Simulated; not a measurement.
# CH3GaOS: a spread of methods and bases

How do the results and run time of CH3GaOS respond when the settings are drawn wide?

The runs use an electronic-structure code, Gaussian basis; the settings change from run to run.

## Step 1: The molecule

The geometry comes from an earlier relaxation with PBE0-D4 in a triple-zeta def2 set; it is a stationary point, not always the lowest conformer.

SMILES `C1[O][GaH][S]1`, 7 atoms, charge 0, spin multiplicity 1.

Atoms are counted from 1 here; the program's logs count them from 0.

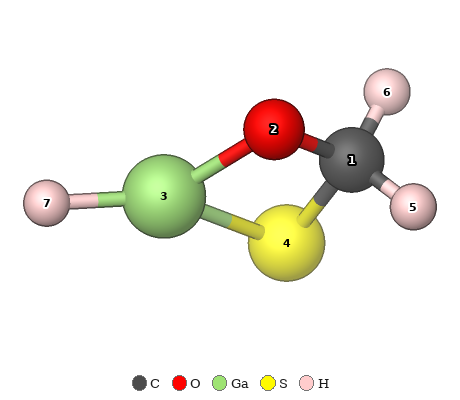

The geometry (carbon dark grey, oxygen red, gallium green, sulfur yellow, hydrogen pink); atoms are numbered from 1 in the order of the file.

## Step 2: HSE06/STO-3G

This run has charge -1, multiplicity 2, atoms shaken by 0.08 Å, D3(BJ) dispersion.

in.yaml

```yaml
crystal:
  periodic: [false, false, false]
  atoms:
    - {symbol: C, position_ang: [-0.421009, 0.788289, -0.156133]}
    - {symbol: O, position_ang: [0.398793, 0.278376, 0.868928]}
    - {symbol: Ga, position_ang: [0.910696, -1.298456, 0.038860]}
    - {symbol: S, position_ang: [-0.691985, -0.381689, -1.444608]}
    - {symbol: H, position_ang: [-0.015214, 1.923000, -0.370486]}
    - {symbol: H, position_ang: [-1.497674, 1.172951, 0.240201]}
    - {symbol: H, position_ang: [1.747816, -2.556450, 0.396698]}
basis:
  gaussian: {orbitals: STO-3G}
total_charge: -1
magnetization: {spin_polarized: true, initial_magnetization: 1}
hamiltonian: {xc: {name: HSE06}, dispersion: d3bj}
output: {forces: true}
```

Run with:

```sh
dft run in.yaml --threads 2 --pin off --events-out ev --progress --plain --max-ram 4352MiB
```

The log of the run:

```text
Functional definition: HSE06
  name "HSE06"
  cite "Heyd, Scuseria & Ernzerhof, J. Chem. Phys. 118, 8207 (2003) doi:10.1063/1.1564060"
  cite "Krukau, Vydrov, Izmaylov & Scuseria, J. Chem. Phys. 125, 224106 (2006) doi:10.1063/1.2404663"
  cite "Heyd & Scuseria, J. Chem. Phys. 120, 7274 (2004) doi:10.1063/1.1668634"
  cite "Ernzerhof & Perdew, J. Chem. Phys. 109, 3313 (1998) doi:10.1063/1.476928"
  cite "Perdew, Burke & Ernzerhof, Phys. Rev. Lett. 77, 3865 (1996) doi:10.1103/PhysRevLett.77.3865"
  parent pbe
  parameter a = 0.25
  parameter omega = 0.11/bohr
  # The whole range is PBE's own exchange, as in plane waves. The composition of these papers is wPBEh.
  exchange = pbe_x - a*pbe_x_sr(omega) + a*exact_x_sr(omega)
  correlation = pbe_c
469 factors; integrals over basis functions are off by at most 4.5e-5 eV
65 factors; integrals over basis functions are off by at most 2.0e-7 eV
mean field evaluation 1: about -64627.3992 eV, gradient 3.2e2 eV
mean field evaluation 2: about -65229.0329 eV, gradient 1.0e2 eV
mean field evaluation 4: about -65182.1591 eV, gradient 1.5e2 eV
mean field evaluation 8: about -65549.0076 eV, gradient 2.1e1 eV
mean field evaluation 16: about -65553.4561 eV, gradient 5.9e-1 eV
mean field evaluation 32: about -65553.1838 eV, gradient 5.8e0 eV
mean field -65553.45908100 eV, -2409.0451874963 hartree, gradient 1.8e-5 eV, S^2 0.892575; 6 other end points of the search recorded, 0 dependent functions left out
the calculation of the forces begins
reference -65553.45910154 eV, -2409.0451882513 hartree; 33, 32 occupied and 7, 8 virtual orbitals, 469 factors
Total energy: -65553.56510866 eV, -2409.0490839408 hartree
Atom 0 at    -0.421009     0.788289    -0.156133 Å, force    -2.298910     5.583483     1.528638 eV/Å
Atom 1 at     0.398793     0.278376     0.868928 Å, force     0.717413    -1.579431     0.288288 eV/Å
Atom 2 at     0.910696    -1.298456     0.038860 Å, force     0.644296    -1.556131     0.158917 eV/Å
Atom 3 at    -0.691985    -0.381689    -1.444608 Å, force     1.228914    -1.326477    -0.485321 eV/Å
Atom 4 at    -0.015214     1.923000    -0.370486 Å, force    -0.298585    -2.581962    -0.716062 eV/Å
Atom 5 at    -1.497674     1.172951     0.240201 Å, force     1.794653    -1.254326    -0.140284 eV/Å
Atom 6 at     1.747816    -2.556450     0.396698 Å, force    -1.787781     2.714843    -0.634177 eV/Å
Dipole moment:    -0.195086     0.140233    -0.121160 e Å
```

Wall time 3.5 s (2 threads of Arm Neoverse V1, shared host).

Largest force 6.229 eV/Å, ⟨S²⟩ 0.893. The spin excess of 0.14 shows a contaminated determinant.

## Step 3: MP2/cc-pVTZ

This run has atoms shaken by 0.08 Å, relativity set to none, the search for lower states set to full.

in.yaml

```yaml
crystal:
  periodic: [false, false, false]
  atoms:
    - {symbol: C, position_ang: [-0.510817, 0.894890, 0.018499]}
    - {symbol: O, position_ang: [0.411684, 0.330497, 0.882942]}
    - {symbol: Ga, position_ang: [0.649884, -1.199016, 0.022899]}
    - {symbol: S, position_ang: [-0.544759, -0.433533, -1.435511]}
    - {symbol: H, position_ang: [0.051959, 1.696427, -0.363385]}
    - {symbol: H, position_ang: [-1.368292, 1.159132, 0.405284]}
    - {symbol: H, position_ang: [1.411665, -2.410056, 0.437450]}
basis:
  gaussian: {orbitals: cc-pVTZ}
hamiltonian: {xc: {name: HF}, pseudopotentials: {relativity: none}}
correlation: {method: mp2}
scf: {lower_state_search: full}
```

The command is unchanged.

The log of the run:

```text
Functional definition: HF
  name "HF"
  cite "Fock, Z. Phys. 61, 126 (1930) doi:10.1007/BF01340294"
  parent pbe
  exchange = exact_x
  correlation = 0
1070 factors; integrals over basis functions are off by at most 9.3e-4 eV
mean field evaluation 1: about -66266.1046 eV, gradient 3.7e1 eV
mean field evaluation 2: about -66266.2651 eV, gradient 3.7e1 eV
mean field evaluation 4: about -66269.1603 eV, gradient 3.5e0 eV
mean field evaluation 8: about -66269.2085 eV, gradient 2.5e-1 eV
mean field -66269.20880682 eV, -2435.3485047676 hartree, gradient 3.0e-6 eV, S^2 0.000000; 0 other end points of the search recorded, 0 dependent functions left out
16 core orbitals not correlated: weight in the atoms' cores, before any rotation towards them, 1.000 or more for the frozen orbitals, at most 0.000 for the correlated occupied ones
reference -66269.20880682 eV, -2435.3485047676 hartree; 16, 16 occupied and 147, 147 virtual orbitals, 1070 factors
second order -19.95651358 eV of doubles, -0.00000000 eV of singles
Total energy: -66289.16532040 eV, -2436.0818931146 hartree
```

It took 3.4 s on 2 threads of Arm Neoverse V1, shared host.

## Step 4: B3LYP5/aug-cc-pVDZ

in.yaml

```yaml
crystal:
  periodic: [false, false, false]
  atoms:
    - {symbol: C, position_ang: [-0.476508, 0.877842, -0.023822]}
    - {symbol: O, position_ang: [0.363315, 0.315344, 0.945003]}
    - {symbol: Ga, position_ang: [0.703112, -1.247473, 0.080156]}
    - {symbol: S, position_ang: [-0.610296, -0.350094, -1.418318]}
    - {symbol: H, position_ang: [-0.062750, 1.807714, -0.424288]}
    - {symbol: H, position_ang: [-1.480390, 1.059752, 0.370332]}
    - {symbol: H, position_ang: [1.563517, -2.463076, 0.470936]}
basis:
  gaussian: {orbitals: aug-cc-pVDZ}
hamiltonian: {xc: {name: B3LYP5}}
output: {forces: true}
```

Same command.

The log of the run:

```text
Functional definition: B3LYP5
  name "B3LYP5"
  cite "Stephens, Devlin, Chabalowski & Frisch, J. Phys. Chem. 98, 11623 (1994) doi:10.1021/j100096a001"
  cite "Becke, Phys. Rev. A 38, 3098 (1988) doi:10.1103/PhysRevA.38.3098"
  cite "Lee, Yang & Parr, Phys. Rev. B 37, 785 (1988) doi:10.1103/PhysRevB.37.785"
  cite "Vosko, Wilk & Nusair, Can. J. Phys. 58, 1200 (1980) doi:10.1139/p80-159"
  parameter a0 = 0.2
  parameter ax = 0.72
  parameter ac = 0.81
  exchange = (1 - a0 - ax)*slater_x + ax*b88_x + a0*exact_x
  correlation = (1 - ac)*vwn5_c + ac*lyp_c
1398 factors; integrals over basis functions are off by at most 7.4e-4 eV
mean field evaluation 1: about -66333.2497 eV, gradient 6.2e1 eV
mean field evaluation 2: about -66261.7020 eV, gradient 1.7e2 eV
mean field evaluation 4: about -66341.1468 eV, gradient 1.5e1 eV
mean field evaluation 8: about -66341.6354 eV, gradient 6.0e-1 eV
mean field evaluation 16: about -66341.6363 eV, gradient 2.0e-5 eV
mean field -66341.63628998 eV, -2438.0101656805 hartree, gradient 2.0e-5 eV, S^2 0.000000; 0 other end points of the search recorded, 0 dependent functions left out
the calculation of the forces begins
reference -66341.63656381 eV, -2438.0101757438 hartree; 32, 32 occupied and 104, 104 virtual orbitals, 1398 factors
Total energy: -66341.63656381 eV, -2438.0101757438 hartree
Atom 0 at    -0.476508     0.877842    -0.023822 Å, force    -0.287553     0.522725    -0.020917 eV/Å
Atom 1 at     0.363315     0.315344     0.945003 Å, force     0.215259     0.210691     0.582277 eV/Å
Atom 2 at     0.703112    -1.247473     0.080156 Å, force     0.430942    -0.741578     0.070815 eV/Å
Atom 3 at    -0.610296    -0.350094    -1.418318 Å, force    -0.310299    -0.177886    -0.721086 eV/Å
Atom 4 at    -0.062750     1.807714    -0.424288 Å, force     0.096166     0.201036    -0.051472 eV/Å
Atom 5 at    -1.480390     1.059752     0.370332 Å, force    -0.194081     0.047962     0.111213 eV/Å
Atom 6 at     1.563517    -2.463076     0.470936 Å, force     0.049567    -0.062950     0.029170 eV/Å
Dipole moment:     0.132151    -0.216510     0.031957 e Å
```

Run time: 5.5 s. Hardware: 2 threads of Arm Neoverse V1, shared host.

Largest force 0.861 eV/Å, dipole 1.23 D.

## Step 5: wB97M-V/def2-SVP

This run has multiplicity 3, the search for lower states set to light.

in.yaml: that of step 4 with these lines changed.

```diff
@@ -11,4 +11,6 @@
 basis:
-  gaussian: {orbitals: aug-cc-pVDZ}
-hamiltonian: {xc: {name: B3LYP5}}
+  gaussian: {orbitals: def2-SVP}
+magnetization: {spin_polarized: true, initial_magnetization: 2}
+hamiltonian: {xc: {name: wB97M-V}}
+scf: {lower_state_search: light}
 output: {forces: true}
```

Same command.

The log of the run:

```text
Functional definition: wB97M-V
  name "wB97M-V"
  cite "Mardirossian & Head-Gordon, J. Chem. Phys. 144, 214110 (2016) doi:10.1063/1.4952647"
  cite "Becke, J. Chem. Phys. 107, 8554 (1997) doi:10.1063/1.475007"
  cite "Vydrov & Van Voorhis, J. Chem. Phys. 133, 244103 (2010) doi:10.1063/1.3521275"
  # Of w^i u^j: cxij and so on, Table III.
  parameter omega = 0.3/bohr
  parameter cx = 0.15
  parameter cx01 = 1.007
  parameter cx10 = 0.259
  parameter css00 = 0.443
  parameter css04 = -1.437
  parameter css10 = -4.535
  parameter css20 = -3.390
  parameter css43 = 4.278
  parameter cos00 = 1.000
  parameter cos10 = 1.358
  parameter cos20 = 2.924
  parameter cos21 = -8.812
  parameter cos60 = -1.390
  parameter cos61 = 9.142
  parameter b = 6.0
  parameter c = 0.01
  gx(w, u) = 1 - cx + cx01*u + cx10*w
  gss(w, u) = css00 + css04*u^4 + css10*w + css20*w^2 + css43*w^4*u^3
  gos(w, u) = cos00 + cos10*w + (cos20 + cos21*u)*w^2 + (cos60 + cos61*u)*w^6
  exchange = spin_sum(e_x_unif_sr(omega)*gx(b97_w, b97_u_x)) + cx*exact_x_sr(omega) + exact_x_lr(omega)
  correlation = spin_sum(e_c_pw_mod_same_spin*gss(b97_w, b97_u_same))
      + integral(e_c_pw_mod_opposite_spin*gos(b97_w_opposite, b97_u_opposite)) + vv10(b, c)
910 factors; integrals over basis functions are off by at most 1.1e-3 eV
244 factors; integrals over basis functions are off by at most 4.9e-6 eV
mean field evaluation 1: about -66320.0433 eV, gradient 3.3e1 eV
mean field evaluation 2: about -66312.3378 eV, gradient 5.6e1 eV
mean field evaluation 4: about -66324.5471 eV, gradient 2.9e0 eV
mean field evaluation 8: about -66324.6912 eV, gradient 7.1e-1 eV
mean field evaluation 16: about -66324.7821 eV, gradient 1.0e-1 eV
mean field evaluation 32: about -66324.8415 eV, gradient 1.3e0 eV
mean field -66325.09812133 eV, -2437.4023991928 hartree, gradient 2.3e-5 eV, S^2 2.006534; 6 other end points of the search recorded, 0 dependent functions left out
the calculation of the forces begins
reference -66325.09816176 eV, -2437.4024006784 hartree; 33, 31 occupied and 60, 62 virtual orbitals, 910 factors
Total energy: -66325.09816176 eV, -2437.4024006784 hartree
Atom 0 at    -0.476508     0.877842    -0.023822 Å, force     1.267879    -0.672864     1.628586 eV/Å
Atom 1 at     0.363315     0.315344     0.945003 Å, force    -1.137969     1.395104    -0.716958 eV/Å
Atom 2 at     0.703112    -1.247473     0.080156 Å, force     2.647501    -2.835496     2.053929 eV/Å
Atom 3 at    -0.610296    -0.350094    -1.418318 Å, force    -1.856213     1.507423    -1.892560 eV/Å
Atom 4 at    -0.062750     1.807714    -0.424288 Å, force    -0.032902     0.400610    -0.546807 eV/Å
Atom 5 at    -1.480390     1.059752     0.370332 Å, force    -0.641984     0.079307    -0.205422 eV/Å
Atom 6 at     1.563517    -2.463076     0.470936 Å, force    -0.246312     0.125916    -0.320767 eV/Å
Dipole moment:    -0.553496     0.381827    -0.628019 e Å
```

Run time: 40 s. Hardware: 2 threads of Arm Neoverse V1, shared host; peak memory 0.46 GiB.

Largest force 4.390 eV/Å, dipole 4.42 D, ⟨S²⟩ 2.007.

## Step 6: PBE0/def2-TZVPP

This run has atoms shaken by 0.08 Å, density fitting with cc-pVTZ-jkfit, D4 dispersion.

in.yaml

```yaml
crystal:
  periodic: [false, false, false]
  atoms:
    - {symbol: C, position_ang: [-0.494652, 0.784922, 0.099984]}
    - {symbol: O, position_ang: [0.409811, 0.409253, 0.977945]}
    - {symbol: Ga, position_ang: [0.751650, -1.210195, 0.184285]}
    - {symbol: S, position_ang: [-0.550750, -0.381392, -1.484877]}
    - {symbol: H, position_ang: [-0.015326, 1.770908, -0.492396]}
    - {symbol: H, position_ang: [-1.529098, 1.066462, 0.314802]}
    - {symbol: H, position_ang: [1.534759, -2.536048, 0.399599]}
basis:
  gaussian: {orbitals: def2-TZVPP, fitting: {mean_field: cc-pVTZ-jkfit}}
hamiltonian: {xc: {name: PBE0}, dispersion: d4}
output: {forces: true}
```

Same command.

The log of the run:

```text
Functional definition: PBE0
  name "PBE0"
  cite "Adamo & Barone, J. Chem. Phys. 110, 6158 (1999) doi:10.1063/1.478522"
  cite "Perdew, Burke & Ernzerhof, Phys. Rev. Lett. 77, 3865 (1996) doi:10.1103/PhysRevLett.77.3865"
  parent pbe
  parameter a = 0.25
  parameter kappa = 0.804
  parameter beta = 0.06672455060314922
  exchange = (1 - a)*pbe_x(kappa = kappa, mu = beta*pi^2/3) + a*exact_x
  correlation = pbe_c(beta = beta)
576 factors; integrals over basis functions are off by at most 1.3e0 eV
mean field evaluation 1: about -66327.5797 eV, gradient 5.8e1 eV
mean field evaluation 2: about -66291.1274 eV, gradient 1.4e2 eV
mean field evaluation 4: about -66333.5056 eV, gradient 1.1e1 eV
mean field evaluation 8: about -66333.7154 eV, gradient 2.4e-1 eV
mean field evaluation 16: about -66333.7155 eV, gradient 1.1e-5 eV
mean field -66333.71547359 eV, -2437.7190810472 hartree, gradient 1.1e-5 eV, S^2 0.000000; 0 other end points of the search recorded, 0 dependent functions left out
the calculation of the forces begins
reference -66333.71550216 eV, -2437.7190820972 hartree; 32, 32 occupied and 162, 162 virtual orbitals, 576 factors
Total energy: -66333.86081846 eV, -2437.7244223726 hartree
Atom 0 at    -0.494652     0.784922     0.099984 Å, force     0.548148     4.765580    -5.482952 eV/Å
Atom 1 at     0.409811     0.409253     0.977945 Å, force     0.643458    -2.055444     1.888113 eV/Å
Atom 2 at     0.751650    -1.210195     0.184285 Å, force    -0.412872    -0.151484    -1.168156 eV/Å
Atom 3 at    -0.550750    -0.381392    -1.484877 Å, force     0.609122    -0.374914     2.209345 eV/Å
Atom 4 at    -0.015326     1.770908    -0.492396 Å, force    -1.540793    -1.939261     1.487598 eV/Å
Atom 5 at    -1.529098     1.066462     0.314802 Å, force     0.120026    -0.564447     0.813120 eV/Å
Atom 6 at     1.534759    -2.536048     0.399599 Å, force     0.032911     0.319972     0.252932 eV/Å
Dipole moment:     0.192656    -0.259207     0.245037 e Å
```

Wall time 3.6 s (2 threads of Arm Neoverse V1, shared host).

Largest force 7.285 eV/Å, dipole 1.95 D.

## Step 7: PBE-QIDH/6-31G

in.yaml

```yaml
crystal:
  periodic: [false, false, false]
  atoms:
    - {symbol: C, position_ang: [-0.476508, 0.877842, -0.023822]}
    - {symbol: O, position_ang: [0.363315, 0.315344, 0.945003]}
    - {symbol: Ga, position_ang: [0.703112, -1.247473, 0.080156]}
    - {symbol: S, position_ang: [-0.610296, -0.350094, -1.418318]}
    - {symbol: H, position_ang: [-0.062750, 1.807714, -0.424288]}
    - {symbol: H, position_ang: [-1.480390, 1.059752, 0.370332]}
    - {symbol: H, position_ang: [1.563517, -2.463076, 0.470936]}
basis:
  gaussian: {orbitals: 6-31G}
hamiltonian: {xc: {name: PBE-QIDH}}
output: {forces: true}
```

Launched as before.

The log of the run:

```text
Functional definition: PBE-QIDH
  name "PBE-QIDH"
  cite "Brémond, Sancho-García, Pérez-Jiménez & Adamo, J. Chem. Phys. 141, 031101 (2014) doi:10.1063/1.4890314"
  cite "Perdew, Burke & Ernzerhof, Phys. Rev. Lett. 77, 3865 (1996) doi:10.1103/PhysRevLett.77.3865"
  parameter a = 3^(-1/3)
  parameter c = 1/3
  exchange = (1 - a)*pbe_x + a*exact_x
  correlation = (1 - c)*pbe_c + c*(mp2_os + mp2_ss)
697 factors; integrals over basis functions are off by at most 5.5e-4 eV
mean field evaluation 1: about -66297.9956 eV, gradient 3.7e1 eV
mean field evaluation 2: about -66298.1348 eV, gradient 3.7e1 eV
mean field evaluation 4: about -66301.0735 eV, gradient 3.3e0 eV
mean field evaluation 8: about -66301.1108 eV, gradient 2.7e-1 eV
mean field evaluation 16: about -66301.1110 eV, gradient 4.9e-5 eV
mean field -66301.11097977 eV, -2436.5208879993 hartree, gradient 8.0e-6 eV, S^2 0.000000; 0 other end points of the search recorded, 0 dependent functions left out
16 core orbitals not correlated: weight in the atoms' cores, before any rotation towards them, 1.000 or more for the frozen orbitals, at most 0.000 for the correlated occupied ones
reference -66301.11099319 eV, -2436.5208884925 hartree; 16, 16 occupied and 34, 34 virtual orbitals, 697 factors
second order -14.78524783 eV of doubles, -0.00000000 eV of singles
the calculation of the forces begins
Total energy: -66306.03940913 eV, -2436.7020044378 hartree
Atom 0 at    -0.476508     0.877842    -0.023822 Å, force    -1.152372     2.110306    -0.069441 eV/Å
Atom 1 at     0.363315     0.315344     0.945003 Å, force     0.827804    -0.603857     0.908367 eV/Å
Atom 2 at     0.703112    -1.247473     0.080156 Å, force     0.917972    -0.906650     0.784322 eV/Å
Atom 3 at    -0.610296    -0.350094    -1.418318 Å, force    -0.658342    -0.506312    -1.651144 eV/Å
Atom 4 at    -0.062750     1.807714    -0.424288 Å, force    -0.100521    -0.156197     0.127464 eV/Å
Atom 5 at    -1.480390     1.059752     0.370332 Å, force     0.218897     0.012400    -0.051580 eV/Å
Atom 6 at     1.563517    -2.463076     0.470936 Å, force    -0.053439     0.050311    -0.047988 eV/Å
Dipole moment:     0.169658    -0.297719     0.022426 e Å
```

Wall time 4.3 s (2 threads of Arm Neoverse V1, shared host).

Largest force 2.405 eV/Å, dipole 1.65 D.

## Step 8: wB97M-V/ANO-RCC-VTZP

Options: a grid of angular degree 23, relativity set to scalar.

in.yaml: that of step 7 with these lines changed.

```diff
@@ -11,4 +11,4 @@
 basis:
-  gaussian: {orbitals: 6-31G}
-hamiltonian: {xc: {name: PBE-QIDH}}
+  gaussian: {orbitals: ANO-RCC-VTZP, final_grid: {core_spheres: 8, valence_spheres: 7, degree: 23}}
+hamiltonian: {xc: {name: wB97M-V}, pseudopotentials: {relativity: scalar}}
 output: {forces: true}
```

Launched as before.

The log of the run:

```text
Functional definition: wB97M-V
  name "wB97M-V"
  cite "Mardirossian & Head-Gordon, J. Chem. Phys. 144, 214110 (2016) doi:10.1063/1.4952647"
  cite "Becke, J. Chem. Phys. 107, 8554 (1997) doi:10.1063/1.475007"
  cite "Vydrov & Van Voorhis, J. Chem. Phys. 133, 244103 (2010) doi:10.1063/1.3521275"
  # Of w^i u^j: cxij and so on, Table III.
  parameter omega = 0.3/bohr
  parameter cx = 0.15
  parameter cx01 = 1.007
  parameter cx10 = 0.259
  parameter css00 = 0.443
  parameter css04 = -1.437
  parameter css10 = -4.535
  parameter css20 = -3.390
  parameter css43 = 4.278
  parameter cos00 = 1.000
  parameter cos10 = 1.358
  parameter cos20 = 2.924
  parameter cos21 = -8.812
  parameter cos60 = -1.390
  parameter cos61 = 9.142
  parameter b = 6.0
  parameter c = 0.01
  gx(w, u) = 1 - cx + cx01*u + cx10*w
  gss(w, u) = css00 + css04*u^4 + css10*w + css20*w^2 + css43*w^4*u^3
  gos(w, u) = cos00 + cos10*w + (cos20 + cos21*u)*w^2 + (cos60 + cos61*u)*w^6
  exchange = spin_sum(e_x_unif_sr(omega)*gx(b97_w, b97_u_x)) + cx*exact_x_sr(omega) + exact_x_lr(omega)
  correlation = spin_sum(e_c_pw_mod_same_spin*gss(b97_w, b97_u_same))
      + integral(e_c_pw_mod_opposite_spin*gos(b97_w_opposite, b97_u_opposite)) + vv10(b, c)
1425 factors; their error is unknown
313 factors; integrals over basis functions are off by at most 8.8e-6 eV
mean field evaluation 1: about -66886.9769 eV, gradient 5.1e1 eV
mean field evaluation 2: about -66882.4764 eV, gradient 7.7e1 eV
mean field evaluation 4: about -66891.7659 eV, gradient 2.3e0 eV
mean field evaluation 8: about -66891.9755 eV, gradient 2.5e-1 eV
mean field evaluation 16: about -66891.9756 eV, gradient 5.7e-5 eV
mean field -66891.97558307 eV, -2458.2347616683 hartree, gradient 5.7e-5 eV, S^2 0.000000; 0 other end points of the search recorded, 0 dependent functions left out
the calculation of the forces begins
reference -66891.97567065 eV, -2458.2347648869 hartree; 32, 32 occupied and 147, 147 virtual orbitals, 1425 factors
Total energy: -66891.97567065 eV, -2458.2347648869 hartree
Relativity: scalar
Atom 0 at    -0.476508     0.877842    -0.023822 Å, force    -0.318474     0.393887    -0.197347 eV/Å
Atom 1 at     0.363315     0.315344     0.945003 Å, force     0.187517    -0.246789     0.102162 eV/Å
Atom 2 at     0.703112    -1.247473     0.080156 Å, force     0.148318    -0.210513     0.066495 eV/Å
Atom 3 at    -0.610296    -0.350094    -1.418318 Å, force     0.100737    -0.108067     0.077931 eV/Å
Atom 4 at    -0.062750     1.807714    -0.424288 Å, force    -0.040947    -0.113165     0.071425 eV/Å
Atom 5 at    -1.480390     1.059752     0.370332 Å, force     0.135697    -0.019904    -0.027593 eV/Å
Atom 6 at     1.563517    -2.463076     0.470936 Å, force    -0.212849     0.304551    -0.093073 eV/Å
Dipole moment:     0.146404    -0.252225     0.023767 e Å
```

Wall time 20 s (2 threads of Arm Neoverse V1, shared host); peak memory 0.73 GiB.

Largest force 0.544 eV/Å, dipole 1.41 D.

(Continued in part 2 of 2.)
